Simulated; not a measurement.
## AlN: second-harmonic generation and kin

Aim: the second-order susceptibility of AlN, which has no centre of inversion. The cell comes from an older database entry, whose edges can differ from later determinations, mostly by under a per cent.

Calculated with an electronic-structure code; DFT, PBE, plane-wave PAW, default files, scalar-relativistic, independent-particle optical response without local fields.

The database entry behind the starting cell differs from later determinations by our own check (inner coordinate u about 0.002 short), so it need not match the best structure at ambient conditions.

**1. The starting structure**

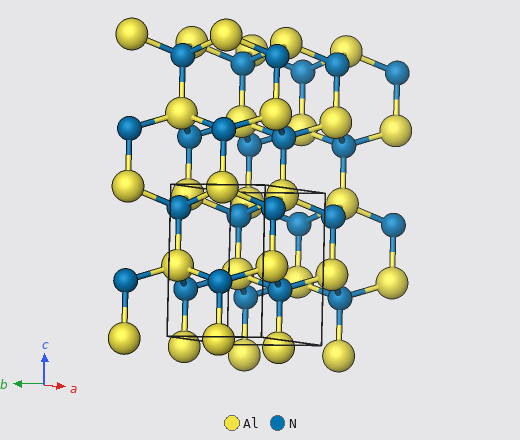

The cell as given, from a free direction (aluminium yellow, nitrogen blue). 3×2×2 cells are drawn. Some periodic images of atoms are drawn too.

**2. Ground state and bands**

The self-consistent density comes first; it also tells whether there is a gap, which decides the occupations and the need for a Drude term.

This step: DFT, PBE, plane-wave PAW, default files, scalar-relativistic, ground state.

The input, input.yaml:

```yaml
crystal:
  lattice:
    - [3.113, 0.0, 0.0]
    - [-1.5565, 2.695937082, 0.0]
    - [0.0, 0.0, 4.981]
  atoms:
    - { symbol: Al, position: [0.6666666667, 0.3333333333, 0.5] }
    - { symbol: Al, position: [0.3333333333, 0.6666666667, 0.0] }
    - { symbol: "N", position: [0.6666666667, 0.3333333333, 0.88] }
    - { symbol: "N", position: [0.3333333333, 0.6666666667, 0.38] }
kpoints:
  mp_grid: { grid: [8, 8, 5] }
  band_path:
    path:
      - [[0.0, 0.0, 0.0], [0.5, 0.0, 0.0], [0.33333333, 0.33333333, 0.0], [0.0, 0.0, 0.0], [0.0, 0.0, 0.5], [0.5, 0.0, 0.5], [0.33333333, 0.33333333, 0.5], [0.0, 0.0, 0.5]]
      - [[0.5, 0.0, 0.5], [0.5, 0.0, 0.0]]
      - [[0.33333333, 0.33333333, 0.0], [0.33333333, 0.33333333, 0.5]]
    npoints: 6
scf:
  occupations: { method: fermi_dirac, width: 0.05 }
  n_extra_bands: 8
hamiltonian:
  xc: pbe
  pseudopotentials: { kind: paw }
output:
  forces: true
  stress: true
  populations: true
  write_bands: true
  write_density: true
  write_potential: true
  elf: true
  volumetric_format: npy
```

On the command line:

```
$ dft run input.yaml --threads 4 --pin off --max-ram 8192MiB --backend cpu --events-out ev --progress --plain --runs-dir out
```

Numbers of over 12 decimals in the logs are rounded to 6 here.

The log of the run:

```text
[...]
Crystal: 4 atoms, lattice volume = 41.803 Å³
Basis set: ecut = 420 eV, 809 PW (Γ), exchange–correlation on 48×48×72 points (8 copies of the dense FFT grid, shifted against one another)
Bands: 16, of which v1, the nominal top of the filled ones, is band 8 counted from 1 (7 counted from 0)
[...]
Space group: P63mc (ITA 186), of the structure as read, at distance tolerance 3.5e-5 Å
k-points: 30 of 320 (time reversal used)
[...]
preconditioner: auto → none  [insulator: Δε(μ)=4.209 eV  Ē_g=15.377 eV  σ=0.050 eV  W_gap=1.00  n_scr=2 (ndim 8)  ℏωp=23.0 eV  f_vac=0.000  D(μ)=0.00/eV (n_scr^D=0)  ε∞_Penn≈3.2]
[...]
SCF 1 converged in 6 iterations: F = -1848.497550 eV  dr2 = 9.11e-12
[...]
SCF converged after 6 iterations
Free energy (F): -1848.497550 eV
[...]
Fermi energy:    9.245801 eV
[...]
```

Wall time 0.77 s (4 threads of Intel Xeon Platinum 8375C at 2.90GHz (Ice Lake), shared host); peak memory 0.57 GiB; 2.5 s of CPU time.

Read-outs, printed or worked out from the files:

```
free energy                  : -1848.4975 eV
Fermi energy                 : 9.246 eV
gap by band count            : 4.213 eV
electrons                    : 16
symmetry operations          : 12
pressure                     : 3.722 GPa
gap on the k-mesh            : 4.213 eV
volume                       : 41.80 Å³
gap on the path              : 4.213 eV
least direct gap on the path : 4.213 eV
```

There is a gap, 4.21 eV on the path. The cell is left with a pressure of 3.7 GPa and forces up to 0.13 eV/Å, as it stands unrelaxed at this level.

**3. Spectrum**

The spectrum is a sum over vertical transitions between filled and empty bands at the fixed density, so many empty bands are needed.

This step: DFT, PBE, plane-wave PAW, default files, scalar-relativistic, independent-particle optical response without local fields.

input.yaml, the sections that differ from step 2:

```yaml
kpoints:
  mp_grid: { grid: [8, 8, 5] }
scf:
  occupations: { method: fixed }
output:
  optics:
    e_range: [0, 20]
    de: 0.05
    sigma: 0.1
    nscf_kmesh: { grid: [9, 9, 5] }
    bands: { spectra_wanted_up_to: 20 }
# crystal, hamiltonian: as in step 2
```

The log of the run:

```text
[...]
Crystal: 4 atoms, lattice volume = 41.803 Å³
Basis set: ecut = 420 eV, 809 PW (Γ)
Bands: 12, of which v1, the nominal top of the filled ones, is band 8 counted from 1 (7 counted from 0)
Symmetry: 12 space group operations
[...]
k-points: 30 of 320 (time reversal used)
[...]
SCF iter   1: F=—  HF=-1848.497351 eV  |F-HF|=—  |Δ(HF+E_count)|=         —  Δρ=8.31e-4  dr2=1.41e-4  ethr=1.77e-3  ⟨swp⟩=5.0  Hψ=1993  notcnv=0  defer=53
[...]
SCF iter   7: F=-1848.497750 eV  HF=-1848.497750 eV  |F-HF|=4.55e-13  |Δ(HF+E_count)|=  2.61e-11  Δρ=5.41e-8  dr2=7.17e-13  ethr=1.00e-12  ⟨swp⟩=3.4  Hψ=1330  notcnv=0
SCF 1 converged in 7 iterations: F = -1848.497750 eV  dr2 = 7.17e-13
[...]
NSCF: frozen V_eff on 36 k-points
[...]
output.optics: what the bands over the 30 summed would add to eps1, eps2 and the energy-loss function is held between a lower and an upper bound (9 Lanczos steps). eps1, eps2 and their loss function (loss_summed_bands) are given on every row as the summed bands alone make them. Along an axis, on a row where the two bounds hold the loss function to about 1 % of the greater of itself and 0.5 % of |1/eps|, its cell (loss_completed) is given, with the completed eps1 and eps2 that it is formed of (a cell that is left empty reads nan in the table and null in the record). The two bounds hold it so along every axis on all 401 rows up to 20.000 eV. [rest of the remark cut]
SCF converged after 7 iterations
Free energy (F): -1848.497750 eV
[...]
Internal energy: -1848.497750 eV  (E = F + TS)
E sigma→0 (E₀):  -1848.497750 eV
Fermi energy:    7.119498 eV
[...]
--- Band table (eV; the first three rows and the last of 30) ---
  k-point 0: bands = [... 4 lower, 6.2906, 6.9399, 6.9399, 7.1195, 11.3324, 13.7884, 17.7301, 18.2932]
  k-point 1: bands = [... 4 lower, 6.3493, 6.3493, 6.8744, 6.8744, 12.0017, 13.8769, 17.4953, 18.2558]
  k-point 2: bands = [... 4 lower, 6.5062, 6.5062, 6.7067, 6.7067, 13.1399, 13.8473, 17.2791, 17.9078]
  k-point 29: bands = [... 4 lower, 3.3945, 3.9905, 6.0589, 6.3090, 13.6156, 14.4321, 15.5065, 15.7888]
```

Run time: 11 s. Hardware: 4 threads; peak memory 0.81 GiB.

In the SCF lines HF is the Harris–Foulkes energy and dr2 the Hartree energy of the density residual, in eV; the loop may stop once dr2 is under the threshold and the program's other checks hold. Hψ counts applications of the Hamiltonian.

Numbers from this step:

| Property | Result |
| --- | --- |
| electronic dielectric constant ε∞, mean over x, y and z (by symmetry where fewer were run) | 4.651 |
| absorption onset, first axis (α over 10⁴ cm⁻¹, or the direct gap if that lies higher) | 4.380 eV |
| main peak of Im epsilon, first axis | 7.958 eV |
| least direct gap on the mesh | 4.213 eV |
| bands summed | 30 |
| spectra valid up to | 29.34 eV |
| program's estimate of the k-sum error in Im epsilon | 0.05 % |
| electrons in the f-sum | 12.31 |

The Im ε has structure finer than the step of the table below, so its rows give means over 2 eV, whole bins alone (the curve runs from 0 to 20 eV). Peaks (eV: height): E ∥ x or y 8.0: 10.0, 10.8: 7.47, 11.8: 6.01; E ∥ z 6.7: 10.2, 7.5: 10.1, 9.9: 7.65, 10.6: 6.34, 11.8: 7.90.

Table of Im ε by photon energy; means over each step:

| photon energy (eV) | E ∥ x or y | E ∥ z |
| --- | --- | --- |
| 2 | 0 | 0 |
| 4 | 0.173 | 0.244 |
| 6 | 2.75 | 4.61 |
| 8 | 7.71 | 6.02 |
| 10 | 5.06 | 5.69 |
| 12 | 5.16 | 5.05 |
| 14 | 3.02 | 2.71 |
| 16 | 1.23 | 1.26 |
| 18 | 0.546 | 0.539 |

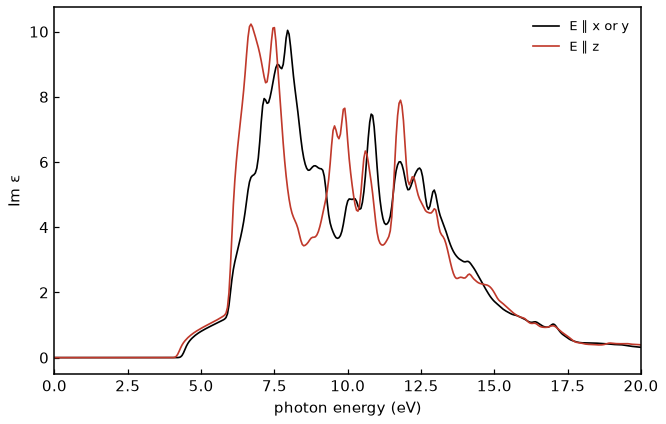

Im ε, plotted against photon energy.

**4. Second-order susceptibility**

Perturbation theory gives the static χ(2) as a third derivative of the energy, with local fields and without empty bands; it vanishes with a centre of inversion.

This step: DFT, PBE, plane-wave PAW, default files, scalar-relativistic, static second-order response by perturbation theory.

Changes to input.yaml since step 3:

```diff
@@ -17,8 +17,3 @@
   pseudopotentials: { kind: paw }
-output:
-  optics:
-    e_range: [0, 20]
-    de: 0.05
-    sigma: 0.1
-    nscf_kmesh: { grid: [9, 9, 5] }
-    bands: { spectra_wanted_up_to: 20 }
+dielectric:
+  raman: true
```

The log of the run:

```text
[...]
Crystal: 4 atoms, lattice volume = 41.803 Å³
Basis set: ecut = 420 eV, 809 PW (Γ), exchange–correlation on 48×48×72 points (8 copies of the dense FFT grid, shifted against one another)
Bands: 12, of which v1, the nominal top of the filled ones, is band 8 counted from 1 (7 counted from 0)
[...]
k-points: 93 of 320 (irreducible under 2 space group operations, time reversal used)
[...]
SCF 1 converged in 6 iterations: F = -1848.497550 eV  dr2 = 2.21e-11
[...]
DFPT response loops at Γ: preconditioner auto → none (the input reference at scf.mixing.eps_inf says where Resta's filter doesn't serve); β = 0.50; Broyden in place of MSR1
[...]
Bands: 9, of which v1, the nominal top of the filled ones, is band 8 counted from 1 (7 counted from 0)
k-points: 224 of 1568 (irreducible under 4 space group operations, time reversal used)
[...]
SCF 1 converged in 5 iterations: F = -1848.499690 eV  dr2 = 7.24e-12
[...]
SCF converged after 6 iterations
Free energy (F): -1848.497550 eV
[...]
Fermi energy:    7.119595 eV
[...]
ε∞ (high-frequency dielectric tensor):
[...]
solved inside a basis spanned on kpoints, on 14×14×8 k-points: ε∞ is read to err by 1.5e-2, Z* by 1.1e-2 e (field_mesh: kpoints solves on kpoints); Z* is corrected for what the basis lacks
[...]
```

The job ended after 74 s (4 threads; peak memory 1.8 GiB).

This step gave:

| Property | Result |
| --- | --- |
| largest chi(2) component at low energy | 8.084 pm/V |

Static second-order susceptibility; symmetry ties some of these components together. Chi2, by row:

| component | χ(2) (pm/V) | d (pm/V) |
| --- | --- | --- |
| xxz | -0.1 | -0.05 |
| yyz | -0.1 | -0.05 |
| zzz | -8.08 | -4.04 |

**5. Results**

| Property | Result |
| --- | --- |
| gap on the path | 4.21 eV |
| least direct gap on the path | 4.21 eV |
| electronic dielectric constant ε∞, mean over x, y and z (by symmetry where fewer were run) (independent particles) | 4.65 |
| absorption onset, first axis (α over 10⁴ cm⁻¹, or the direct gap if that lies higher) | 4.38 eV |
| main peak of Im epsilon, first axis | 7.96 eV |
| largest chi(2) component at low energy (second-order susceptibility) | 8.08 pm/V |

**Reading.** The largest component at low energy is 8.08 pm/V. In the base spectrum excitons and phonon-assisted transitions are missing, and so are local fields; PBE gaps are as a rule too small, which pulls the onset down and ε∞ up. In the base run ε includes the program's bounded estimate of what the bands above those summed add.

[Logs are printed without paths, hosts, clocks, repeated set-up lines and the standing remarks that a program may print on its own settings, such as how far it seeks lower states.]

[Hosts, paths, dates, database ids (printed as entryN), source tags and the programs' standing remarks are cut or masked in the printed files.]
